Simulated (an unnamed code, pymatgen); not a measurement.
# Lattice constants of LaB₆: measured and computed

LaB₆ in the cubic space group Pm3̄m; a = 4.157 Å, as measured (doi:10.1107/S0108768110011845). The cell and the atoms were relaxed at zero pressure with eight functionals in the unnamed code.

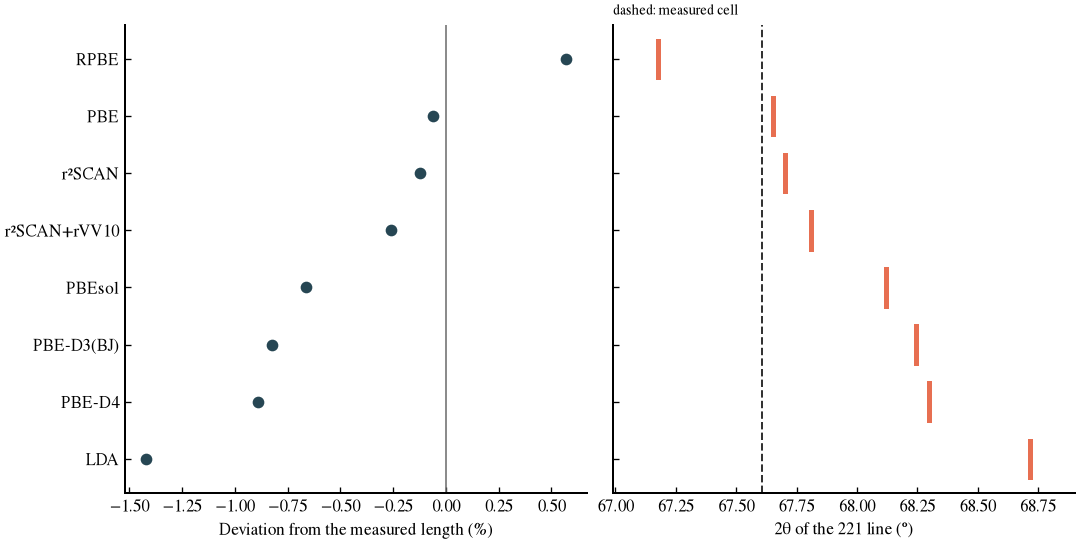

PBE comes closest to the measured volume (−0.2 %); LDA gives the smallest cell (−4.2 %) and RPBE the largest (+1.7 %). LDA, PBEsol and PBE follow in their usual order: LDA binds most strongly, PBE least. The dispersion correction in PBE-D4 makes the cell's volume 2.5 % smaller than with PBE alone. In a powder pattern that matters: with Cu Kα radiation (1.5418 Å) the (221) line stands at 67.61° for the measured cell and between 67.17° and 68.72° for the computed ones, a smaller cell giving the larger angle. The computed cells leave out thermal expansion and zero-point motion, which usually make a real cell slightly larger; the temperature of the measurement isn't recorded.

| functional | a (Å) | volume (%) |
| --- | --- | --- |
| measured | 4.157 |  |
| LDA | 4.098 | −4.2 |
| PBE-D4 | 4.120 | −2.6 |
| PBE-D3(BJ) | 4.123 | −2.4 |
| PBEsol | 4.130 | −2.0 |
| r²SCAN+rVV10 | 4.146 | −0.8 |
| r²SCAN | 4.152 | −0.4 |
| PBE | 4.154 | −0.2 |
| RPBE | 4.181 | +1.7 |

Run times and hardware (LaB6), all on 4 threads of Intel Xeon Platinum 8375C at 2.90GHz (Ice Lake), shared host:

| program | run | level | atoms | k-mesh | cutoff | wall time |
| --- | --- | --- | --- | --- | --- | --- |
| pymatgen | X-ray powder pattern | – | – | – | – | 1.6 s |
| unnamed code | cell relaxation | PBE | 7 | 8×8×8 | 420 eV | 6.7 s |
| unnamed code | cell relaxation | LDA | 7 | 8×8×8 | 420 eV | 5.2 s |
| unnamed code | cell relaxation | PBEsol | 7 | 8×8×8 | 420 eV | 5.4 s |
| unnamed code | cell relaxation | PBE-D3(BJ) | 7 | 8×8×8 | 420 eV | 5.2 s |
| unnamed code | cell relaxation | PBE-D4 | 7 | 8×8×8 | 420 eV | 5.7 s |
| unnamed code | cell relaxation | RPBE | 7 | 8×8×8 | 420 eV | 3.5 s |
| unnamed code | cell relaxation | r2SCAN | 7 | 8×8×8 | 500 eV | 9 s |
| unnamed code | cell relaxation | r2SCAN+rVV10 | 7 | 8×8×8 | 500 eV | 16 s |
